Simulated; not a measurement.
PbS (Fm-3m): how ε∞ follows the gap

The empty bands of PbS (Fm-3m) are shifted up rigidly by Δ, and ε∞ is computed for each shift.

The structure is cubic, space group Fm-3m (No. 225). Conventional cell: a = 5.931 Å, b = 5.931 Å, c = 5.931 Å, α = 90.00°, β = 90.00°, γ = 90.00°. Around Pb on site a lie 6 S at 2.97 Å. S on site b has 6 Pb at 2.97 Å as nearest neighbours.

Method: PBE, independent particles, k-mesh 8×8×8 with interpolation inside its cells, Gaussian parameter 0.1 eV.

Launch of the response step: `dft run input.yaml --threads 4 --pin off --max-ram 8192MiB --backend cpu --events-out ev --progress --plain --runs-dir out`. The series took 20 s in all, on 4 threads of AMD EPYC 9R14 (Zen 4) (shared host).

```
Δ (eV)      ε∞
  0.00  17.868
  0.40  15.498
  0.80       ?
  1.20  12.592
  1.60  11.586
  2.00  10.759
```

With one effective transition at E₀ and fixed dipole strength, ε∞ − 1 = A/(E₀ + Δ), so 1/(ε∞ − 1) is linear in Δ.

Working, on the rows shown:

| x = Δ (eV) | y = 1/(ε∞ − 1) |
| --- | --- |
| 0 | 0.0592839 |
| 0.4 | 0.068975 |
| 1.2 | 0.0862664 |
| 1.6 | 0.0944644 |
| 2 | 0.10247 |

Means: x̄ = 1.04, ȳ = 0.082292. Σ(x − x̄)(y − ȳ) = 0.05927, Σ(x − x̄)² = 2.752. Slope = 0.05927 / 2.752 = 0.02154; intercept = ȳ − slope · x̄ = 0.059892. Turned back into ε∞, the line misses the rows shown by at most 0.17.

Q: What does the fit predict for the withheld row, and how well does it do?

A: At x = 0.8 the line gives y = 0.077123, that is 13.966. The run gave 13.850, so the interpolation is off by 0.12, 1.6 % of the range in the table.

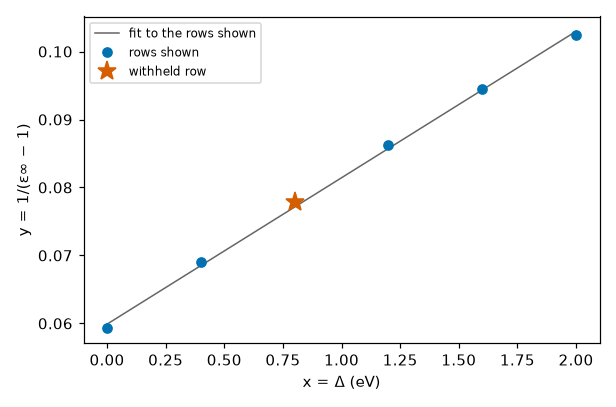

Refitted with all rows, the slope is 0.02149 and the intercept 0.060058. These give E₀ = intercept/slope = 2.8 eV, far above the least direct gap of 0.36 eV: most of the screening comes from transitions well over the edge. Over the first step ε∞ falls by 33 % per eV. The cell comes from an older database entry, whose edges can be off by a per cent or so. Excitons are left out and so are local fields. Spin-orbit coupling is left out.

[Logs are printed without paths, hosts, clocks, repeated set-up lines and the standing remarks that a program may print on its own settings, such as how far it seeks lower states.]
